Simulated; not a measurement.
**Band-structure calculation, with input and output: SrPb3**

SrPb3 (4 atoms in the cell), computed with DFT HSE06, scalar-relativistic, plane waves, PAW, no spin polarisation (unnamed code).

The structure derives from an entry of the Crystallography Open Database. Figures and captions count atoms from 1; the log counts them from 0 in places.

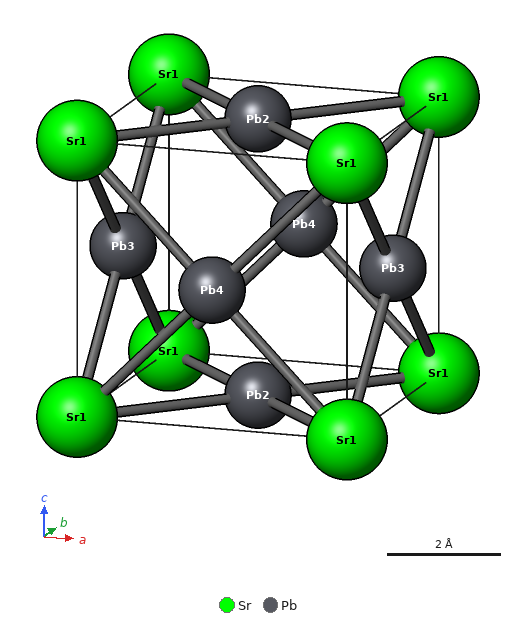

**Figure 1.** The input geometry (ball-and-stick view of the cell of the calculation, seen slightly off an axis; atoms are numbered from 1 in the order of the input).

## Summary

| quantity | value |
| --- | --- |
| outcome | converged |
| space group (tolerance 0.01 Å) | Pm-3m (221) |
| electrons treated | 52 |
| free energy | −39278.4120 eV |
| Fermi energy | 9.740 eV |
| gap on the k-point mesh | none (metallic) |
| pressure | −1.13 GPa |
| largest force (length of the vector) | under 0.001 eV/Å |
| hardware | 2 threads of Arm Neoverse V1, 24 GiB of memory available, shared host |
| wall time | 23 min (CPU time 44 min) |
| peak memory | 3.8 GiB |

## Notes

The program warns: near-symmetries of the structure were not used; the exchange loop's threshold is looser than advised for the stress; the SCF threshold is looser than advised for the printed stress. Spin–orbit coupling is left out, which matters for Pb.

## Input file
```yaml
crystal:
  lattice:
    - [5.0529209914, 0.0, 0.0]
    - [0.0, 5.0529209914, 0.0]
    - [0.0, 0.0, 5.052882846]
  atoms:
    - { symbol: Sr, position: [0.0, 0.0, 0.0] }
    - { symbol: Pb, position: [0.5, 0.5, 0.0] }
    - { symbol: Pb, position: [0.0, 0.5, 0.5] }
    - { symbol: Pb, position: [0.5, 0.0, 0.5] }
basis:
  ecutwfc: 420
kpoints:
  mp_grid: { grid: [6, 6, 6] }
  band_path:
    path:
      - [[0.0, 0.0, 0.0], [0.0, 0.50000126, 0.0], [0.50000126, 0.50000126, 0.0], [0.0, 0.0, 0.0], [0.50000126, 0.50000126, 0.49999748], [0.0, 0.50000126, 0.0]]
      - [[0.50000126, 0.50000126, 0.49999748], [0.50000126, 0.50000126, 0.0]]
    npoints: 4
hamiltonian:
  xc: hse06
scf:
  occupations: { method: gaussian, width: 0.1 }
output:
  forces: true
  stress: true
  eigenvalues: true
  populations: true
  dos: { projected: true, de: 0.02 }
  bader: false
  write_density: true
  write_potential: true
  elf: true
  volumetric_format: npy
```

Command:
```bash
dft run input.yaml --threads 2 --pin off --max-ram 5120MiB --backend cpu --events-out ev --progress --plain --runs-dir out
```

## Log
```
Warning: 32 symmetry operations that the atoms keep within the bar at which the run's group was sought (crystal.symmetry.tolerance 1.0e-5, or twice it) were not taken beside the 16 unitary ones that the detection took (of a slab, those that keep its plane). If the more symmetric cell is meant, write the vectors of crystal.lattice to more decimals, or, with the positions in fractional coordinates, give it by lengths and angles (which lays the cell in the standard orientation, to which the deck's other Cartesian keys then refer), with the lengths that are meant to be equal typed equal, the angles likewise, and each angle that the symmetry fixes typed at its exact value (of a frozen-density pass: in the run whose state it reads). The detection then takes those 32 too, where the atoms keep them as a group. The lattice (crystal.lattice as typed, or as saved on a frozen-density pass laid at its state's geometry) misses each of them by more than the tolerance, the farthest off changing a squared length by the fraction 1.5e-5. The run does not impose them: its cell is that one, or, where this deck is also told that its lattice was moved onto its group, that cell laid onto the operations that were taken. If the cell is strained on purpose, what lies past the tolerance is rightly left out.
Warning: output.stress: scf.convergence.dr2_threshold = 1e-7 eV (the SCF's general default) is looser than the 4e-10 eV advised for a printed stress (1e-10 eV for each atom of the cell: 4). What an SCF threshold leaves in a stress goes as its square root, and in the free energy as the threshold itself, and one threshold admits the most on a small cell: of the crystals measured, under no hybrid functional and no lock of the moments, on runs that ended without the residual-converged pass, on stresses that held no estimate of that error, the worst erred by over 100 MPa in a component at 1e-7 eV an atom and by under 5 at 1e-10. Set scf.convergence.dr2_threshold to 4e-10 eV or tighter. The threshold is an SCF's pass mark: one that does not reach it within its budget of iterations ends unconverged, or closes short of it on a stop that the run arms, and scf.convergence.dr2_threshold's page says what that costs each kind of run
Warning: output.stress: scf.exx.energy_threshold = 1e-6 eV is looser than the 4e-8 eV advised for a stress under a hybrid functional (1e-8 eV for each atom of the cell: 4). Every SCF of the exchange loop can meet its threshold on dr2 while the loop round them stops early: no threshold on dr2 bounds what that leaves in the stress. Set scf.exx.energy_threshold to 4e-8 eV or tighter. The threshold is the loop's pass mark: a loop that does not reach it within its budget of cycles ends unconverged, and scf.exx.energy_threshold's page has the law
Engine: dft, aarch64-unknown-linux-gnu
Pseudopotentials: kind: paw
Pseudopotential: Sr, paw, valence charge 10, recommended cutoff 420 eV (normal), Sr.paw
Pseudopotential: Pb, paw, valence charge 14, recommended cutoff 420 eV (normal), Pb.paw
Functional definition: HSE06
  parameter a = 0.25
  parameter omega = 0.11/bohr
  exchange = pbe_x - a*pbe_x_sr(omega) + a*exact_x_sr(omega)
  correlation = pbe_c
Crystal: 4 atoms, lattice volume = 129.010 Å³
Basis set: ecut = 420 eV, 2517 PW (Γ), exchange–correlation on 72×72×72 points (8 copies of the dense FFT grid, shifted against one another)
Bands: 32, of which v1, the nominal top of the filled ones, is band 26 counted from 1 (25 counted from 0)
Symmetry: 16 space group operations
k-points: 40 of 216
Non-local potential: Sr, projectors of the file, l = 0: 3, l = 1: 2, l = 2: 2
Non-local potential: Pb, projectors of the file, l = 0: 2, l = 1: 2, l = 2: 2, l = 3: 2
PAW form: soft (Blöchl's): semilocal exchange-correlation on the pseudo side does not see the compensation charge
PAW frozen core: Sr, regenerated for the run's functional, and the local potential with it (the file was generated under x = pbe(κ = 0.804, μ = 0.2195149727645171), c = pbe(β = 0.06672455060314922))
PAW frozen core: Pb, regenerated for the run's functional, and the local potential with it (the file was generated under x = pbe(κ = 0.804, μ = 0.2195149727645171), c = pbe(β = 0.06672455060314922))
PAW one-centre angular grid: Sr, 110 points (default); XC on 64 Gauss nodes
PAW one-centre angular grid: Pb, 590 points (default); XC on 64 Gauss nodes
Initial density: superposition of atomic densities (neutral atoms: chi_scale 0, normalization atom), corrected by the library's trained network
Initial wavefunctions: pseudopotential atomic-orbital guess
Functional: x = pbe(κ = 0.804, μ = 0.2195149727645171), c = pbe(β = 0.06672455060314922), warm-up for x = pbe(κ = 0.804, μ = 0.2195149727645171) + 0.25 (exact − pbe) at short range (hse, ω = 0.20786987370883472 Å⁻¹), c = pbe(β = 0.06672455060314922); HSE06 as pw.x's `hse` composes it (authors' and Libxc's form: `xc: wpbeh`)
SCF iter   1: F=—  HF=-39264.879110 eV  |F-HF|=—  |Δ(HF+E_count)|=         —  Δρ=1.26e-3  dr2=4.11e-3  ethr=1.77e-3  ⟨swp⟩=13.3  Hψ=5992  notcnv=6
preconditioner: auto → none  [insulator: Δε(μ)=0.125 eV  Ē_g=15.951 eV  σ=0.100 eV  W_gap=0.61  n_scr=26 (ndim 8)  ℏωp=23.1 eV  f_vac=0.000  D(μ)=1.21/eV (n_scr^D=6)]
iter 2 solved again at ethr=7.02e-7 eV; its pass at ethr=7.89e-6 eV (dr2=3.65e-4 eV) is discarded
SCF iter   2: F=—  HF=-39264.879960 eV  |F-HF|=—  |Δ(HF+E_count)|=   8.50e-4  Δρ=4.11e-4  dr2=3.65e-4  ethr=7.02e-7  ⟨swp⟩=3.9  Hψ=6736  notcnv=0  defer=9
SCF iter   3: F=—  HF=-39264.879997 eV  |F-HF|=—  |Δ(HF+E_count)|=   3.74e-5  Δρ=2.18e-4  dr2=4.31e-5  ethr=7.02e-7  ⟨swp⟩=4.7  Hψ=2682  notcnv=0  defer=5
SCF iter   4: F=—  HF=-39264.880077 eV  |F-HF|=—  |Δ(HF+E_count)|=   7.95e-5  Δρ=5.73e-5  dr2=4.06e-6  ethr=8.29e-8  ⟨swp⟩=5.2  Hψ=2894  notcnv=0  defer=3
SCF iter   5: F=—  HF=-39264.880080 eV  |F-HF|=—  |Δ(HF+E_count)|=   3.17e-6  Δρ=1.04e-5  dr2=2.25e-7  ethr=7.81e-9  ⟨swp⟩=4.6  Hψ=2933  notcnv=0  defer=1
SCF iter   6: F=—  HF=-39264.880080 eV  |F-HF|=—  |Δ(HF+E_count)|=   2.62e-8  Δρ=3.29e-6  dr2=2.49e-8  ethr=4.33e-10  ⟨swp⟩=4.8  Hψ=3505  notcnv=0
SCF iter   7: F=—  HF=-39264.880080 eV  |F-HF|=—  |Δ(HF+E_count)|=   4.93e-9  Δρ=1.38e-6  dr2=2.22e-9  ethr=4.79e-11  ⟨swp⟩=4.9  Hψ=2924  notcnv=0
SCF iter   8: F=—  HF=-39264.880080 eV  |F-HF|=—  |Δ(HF+E_count)|=  9.02e-10  Δρ=6.52e-7  dr2=1.35e-9  ethr=4.26e-12  ⟨swp⟩=5.0  Hψ=3581  notcnv=0
SCF iter   9: F=-39264.880080 eV  HF=-39264.880080 eV  |F-HF|=6.55e-11  |Δ(HF+E_count)|=  5.09e-10  Δρ=1.88e-7  dr2=7.58e-11  ethr=2.60e-12  ⟨swp⟩=4.4  Hψ=2726  notcnv=0
SCF 1 converged in 9 iterations: F = -39264.880080 eV  dr2 = 7.58e-11
  greatest PAW one-centre occupation: 0.987 electrons in one spin orbital (limit 2), on the Sr atom at site 0 (counted from 0), in its partial waves of l = 0
Initial density: handed on by an earlier stage of this run
Initial wavefunctions: those handed on with the density
Functional: x = pbe(κ = 0.804, μ = 0.2195149727645171) + 0.25 (exact − pbe) at short range (hse, ω = 0.20786987370883472 Å⁻¹), c = pbe(β = 0.06672455060314922); HSE06 as pw.x's `hse` composes it (authors' and Libxc's form: `xc: wpbeh`)
Exchange kernel: α = 0.2500, screened, ω = 0.2079 Å⁻¹, Wigner–Seitz truncation, v(0) = 1046.9301 eV·Å³, q-mesh 6×6×6, nearest image of the exchange supercell L = 30.32 Å, pair-density grid 24×24×24, without the augmentation charges, whose exchange is taken in its separable form by FFT convolution over the k-point mesh (sized by the pseudopotential files, 36×36×36 at the most), smooth part of the exact exchange by density-matrix convolution
Frozen-core exchange: fock
iter 1 solved again at ethr=4.55e-5 eV; its pass at ethr=1.00e-1 eV (dr2=2.36e-2 eV) is discarded
SCF iter   1: F=—  HF=-39278.412599 eV  |F-HF|=—  |Δ(HF+E_count)|=         —  Δρ=5.74e-3  dr2=3.09e-2  ethr=4.55e-5  ⟨swp⟩=6.0  Hψ=7115  notcnv=0
preconditioner: auto → none  [insulator: Δε(μ)=0.113 eV  Ē_g=17.795 eV  σ=0.100 eV  W_gap=0.55  n_scr=26 (ndim 8)  ℏωp=23.1 eV  f_vac=0.000  D(μ)=1.26/eV (n_scr^D=6)]
SCF iter   2: F=—  HF=-39278.403787 eV  |F-HF|=—  |Δ(HF+E_count)|=   8.81e-3  Δρ=1.59e-3  dr2=2.25e-3  ethr=4.55e-5  ⟨swp⟩=3.0  Hψ=3016  notcnv=0
SCF iter   3: F=—  HF=-39278.412142 eV  |F-HF|=—  |Δ(HF+E_count)|=   8.36e-3  Δρ=1.08e-3  dr2=7.83e-4  ethr=3.22e-6  ⟨swp⟩=4.3  Hψ=3646  notcnv=0
SCF iter   4: F=—  HF=-39278.412064 eV  |F-HF|=—  |Δ(HF+E_count)|=   7.80e-5  Δρ=2.98e-4  dr2=7.87e-5  ethr=1.47e-6  ⟨swp⟩=2.2  Hψ=2348  notcnv=0  defer=4
SCF iter   5: F=—  HF=-39278.412066 eV  |F-HF|=—  |Δ(HF+E_count)|=   1.66e-6  Δρ=1.94e-5  dr2=1.24e-5  ethr=1.15e-7  ⟨swp⟩=4.8  Hψ=3056  notcnv=0  defer=6
SCF iter   6: F=-39278.412181 eV  HF=-39278.412182 eV  |F-HF|=1.50e-6  |Δ(HF+E_count)|=   1.16e-4  Δρ=6.68e-5  dr2=4.03e-6  ethr=1.66e-9  ⟨swp⟩=6.6  Hψ=5642  notcnv=0  defer=16
SCF 2 stopped early in 6 iterations: F = -39278.412181 eV  dr2 = 4.03e-6
hybrid outer 1: dexx = +8.834e-3 eV, tail = 2.47e-5 eV
Exchange kernel: α = 0.2500, screened, ω = 0.2079 Å⁻¹, Wigner–Seitz truncation, v(0) = 1046.9301 eV·Å³, q-mesh 6×6×6, nearest image of the exchange supercell L = 30.32 Å, pair-density grid 24×24×24, without the augmentation charges, whose exchange is taken in its separable form by FFT convolution over the k-point mesh (sized by the pseudopotential files, 36×36×36 at the most), smooth part of the exact exchange by density-matrix convolution
Frozen-core exchange: fock
SCF iter   1: F=—  HF=-39278.412045 eV  |F-HF|=—  |Δ(HF+E_count)|=         —  Δρ=1.89e-5  dr2=4.05e-7  ethr=2.38e-7  ⟨swp⟩=7.3  Hψ=3111  notcnv=0
preconditioner: auto → none  [insulator: Δε(μ)=0.116 eV  Ē_g=17.725 eV  σ=0.100 eV  W_gap=0.57  n_scr=26 (ndim 8)  ℏωp=23.1 eV  f_vac=0.000  D(μ)=1.21/eV (n_scr^D=6)]
SCF iter   2: F=—  HF=-39278.412045 eV  |F-HF|=—  |Δ(HF+E_count)|=   3.74e-7  Δρ=9.68e-6  dr2=1.01e-7  ethr=7.44e-10  ⟨swp⟩=5.0  Hψ=4050  notcnv=0
SCF iter   3: F=—  HF=-39278.412045 eV  |F-HF|=—  |Δ(HF+E_count)|=   2.58e-8  Δρ=3.86e-6  dr2=2.56e-8  ethr=1.60e-10  ⟨swp⟩=4.4  Hψ=2903  notcnv=0  defer=1
SCF iter   4: F=-39278.412045 eV  HF=-39278.412045 eV  |F-HF|=7.11e-9  |Δ(HF+E_count)|=   1.47e-7  Δρ=2.22e-6  dr2=1.03e-8  ethr=1.25e-11  ⟨swp⟩=5.8  Hψ=4848  notcnv=0  defer=6
SCF 3 converged in 4 iterations: F = -39278.412045 eV  dr2 = 1.03e-8
  Residual-converged pass: ⟨swp⟩=2.6  Hψ=2114  notcnv=0  max |occ|·‖R‖ = 2.4e-6 eV (tolerance 2.4e-6 eV)  dr2=1.03e-8  dr2_onsite=8.17e-10  max |Δocc| = 8.3e-13
```

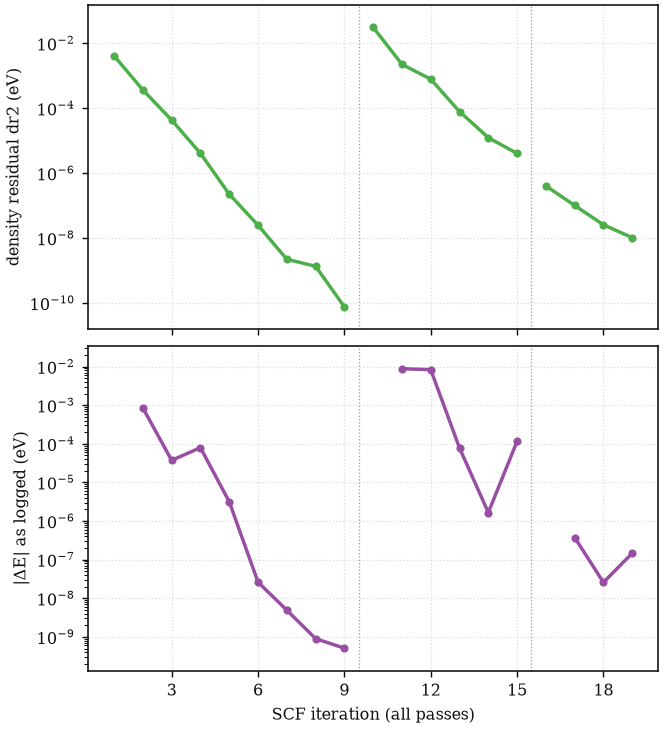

**Figure 2.** Convergence of the self-consistent field: density residual dr2 and size of the energy change against the SCF iteration. The run starts with a semilocal functional; after that each stretch between dotted lines is one SCF of the hybrid functional between two exact rebuilds of the exchange operator by the outer loop. Early passes are stopped at a loose threshold. The passes take 9, 6 and 4 iterations.

```
hybrid outer 2: dexx = +1.800e-7 eV, tail = 2.72e-8 eV, Δε = 2.71e-3 eV (about 1.30e-4 eV left of the loop's levels)
NSCF: frozen V_eff on 26 k-points
hybrid SCF converged: 2 outer / 10 inner (+9 warm-up), last move |dexx| = 1.80e-7 eV, tail = 2.72e-8 eV
Stability not checked: this state was not tested for a lower state beside it, because the functional holds exact exchange (a hybrid, or Hartree-Fock), whose exchange loop this test does not read (fock_operator; see scf.lower_state_search)
Free energy (F): -39278.412045 eV
Frozen-core exchange: fock
Harris-Foulkes:  -39278.412045 eV  (|F-HF|=7.11e-9)
Internal energy: -39278.405975 eV  (E = F + TS)
E sigma→0 (E₀):  -39278.409010 eV
Entropy (-TS):   -0.006070 eV (-1.518 meV/atom)
Fermi energy:    9.739602 eV
--- Per-component energies (eV) ---
  E_band       = -316.270523
  E_kinetic    = 1111.150458
  E_local      = -3861.455390  (includes V_loc(G=0)·N_el)
  E_nonlocal   = 1249.498115
  E_hartree    = 1443.186811
  E_xc         = -663.979050
  E_vxc        = -445.025021  (∫ρ·V_xc dr)
  E_exx        = -116.750776  (= α·E_x^exact, valence–valence)
  E_paw        = -33985.876351  (= ΣΔE_a)
  E_vpaw       = -1023.313311  (= ΣTr[D̂ρ^β])
  E_aug_tail   = 0.000151  (compensation charges beyond the density's cutoff)
  E_ewald      = -4454.800663
  E_core_change = 0.620720  (= ΣΔE_core)
  E_smearing   = -0.006070  (= −TS)
  E_closure    = 0.000000  (closes the sum)
  Σ components = -39278.412045   (vs F -39278.412045, Δ=-7.28e-12)
--- Forces (eV/Å), atoms counted from 1 ---
  atom   1  Sr     0.00000000     0.00000000     0.00000000
  atom   2  Pb     0.00000000     0.00000000     0.00000000
  atom   3  Pb     0.00000000     0.00000000     0.00000000
  atom   4  Pb    -0.00000000     0.00000000     0.00000000
  max |Σ_I F_I| component: 2.56e-29 eV/Å
--- Stress (GPa, compression-positive) ---
       -1.125943       0.000000       0.000000
        0.000000      -1.125943       0.000000
        0.000000       0.000000      -1.125849
  P = ⅓ Tr σ = -1.1259 GPa (-11.259 kbar)
--- Band table (eV; the first three rows and the last of 40) ---
  k-point 0: bands = ["-28.7497", "-9.5395", "-9.5395", "-9.5395", "-9.1340", "-9.1340", "-9.1340", "-9.1129", "-9.0070", "-9.0069", "-8.9318", "-8.9318", "-8.9317", "-8.8856", "-8.8856", "-8.7888", "-8.7739", "-8.7739", "-8.7739", "-2.0661", "2.3648", "2.3649", "7.2265", "7.2265", "7.2265", "11.8894", "11.8894", "11.8894", "12.2342", "12.8553", "12.8554", "13.4147"]
  k-point 1: bands = ["-28.7496", "-9.5682", "-9.5584", "-9.5584", "-9.1303", "-9.1072", "-9.1072", "-9.0893", "-8.9996", "-8.9932", "-8.9353", "-8.9153", "-8.9153", "-8.8944", "-8.8854", "-8.8004", "-8.7982", "-8.7982", "-8.7739", "-1.8824", "1.8524", "2.4185", "7.3547", "7.3547", "7.6684", "10.5500", "11.2033", "11.2033", "12.6819", "12.9568", "13.4543", "13.9318"]
  k-point 2: bands = ["-28.7492", "-9.6199", "-9.5921", "-9.5921", "-9.1226", "-9.0398", "-9.0398", "-9.0373", "-8.9851", "-8.9587", "-8.9431", "-8.9218", "-8.8853", "-8.8842", "-8.8842", "-8.8630", "-8.8630", "-8.8303", "-8.7740", "-1.3656", "0.8132", "2.5339", "7.6597", "7.6597", "8.5975", "9.3785", "10.3882", "10.3882", "11.7813", "13.5399", "13.6331", "13.6331"]
  k-point 39: bands = ["-28.7476", "-9.5672", "-9.5672", "-9.5672", "-9.0535", "-9.0535", "-9.0535", "-9.0421", "-9.0250", "-9.0250", "-9.0249", "-8.9134", "-8.9134", "-8.9133", "-8.9009", "-8.9008", "-8.7936", "-8.7936", "-8.7936", "0.8509", "0.8509", "0.8510", "5.4239", "6.6686", "6.6686", "6.6686", "11.9534", "14.7547", "14.7548", "14.8835", "14.8835", "14.8835"]
--- Löwdin populations: 4 sites ---
  site symbol       q [e]
     0     Sr      8.3512
     1     Pb     14.4329
     2     Pb     14.4330
     3     Pb     14.4330
  spilling = 0.006730 (of n_electrons = 52.000000)
```

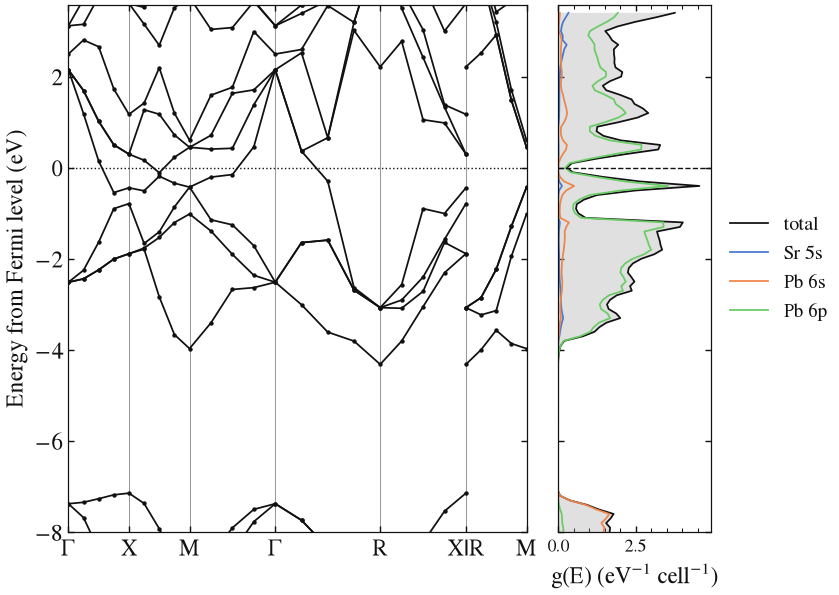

**Figure 3.** Band structure along Γ–X–M–Γ–R–X|R–M and density of states (projected on Löwdin-orthogonalised atomic shells), with energies from the Fermi level. Bands cross the Fermi level: a metal at this level of theory.

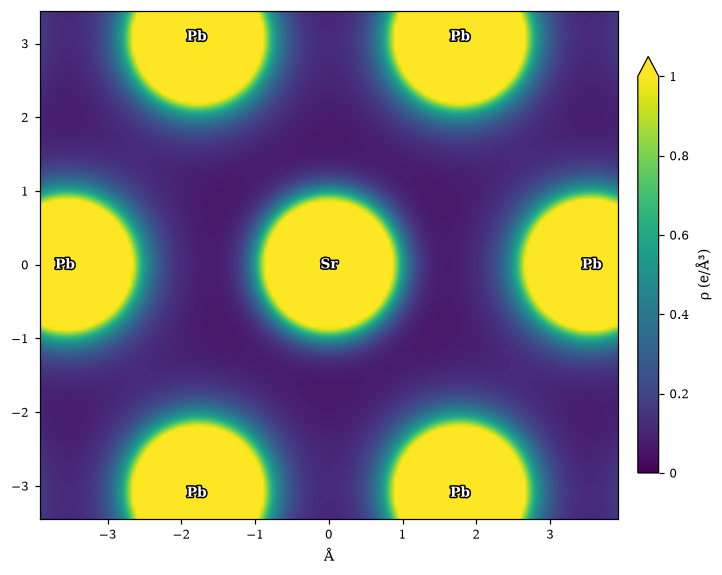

**Figure 4.** Valence charge density (pseudo) on the (111) plane of the conventional cell. The plane passes through Sr and Pb nuclei. Sr–Pb (3.57 Å): the density is about 0.09 e/Å³ at the midpoint, with its minimum of 0.08 e/Å³ about 1.6 Å from Sr. Away from the nuclei the density in this plane falls to 0.07 e/Å³ at its lowest. In a PAW calculation such maps are meaningful between the atoms, not at the nuclei.
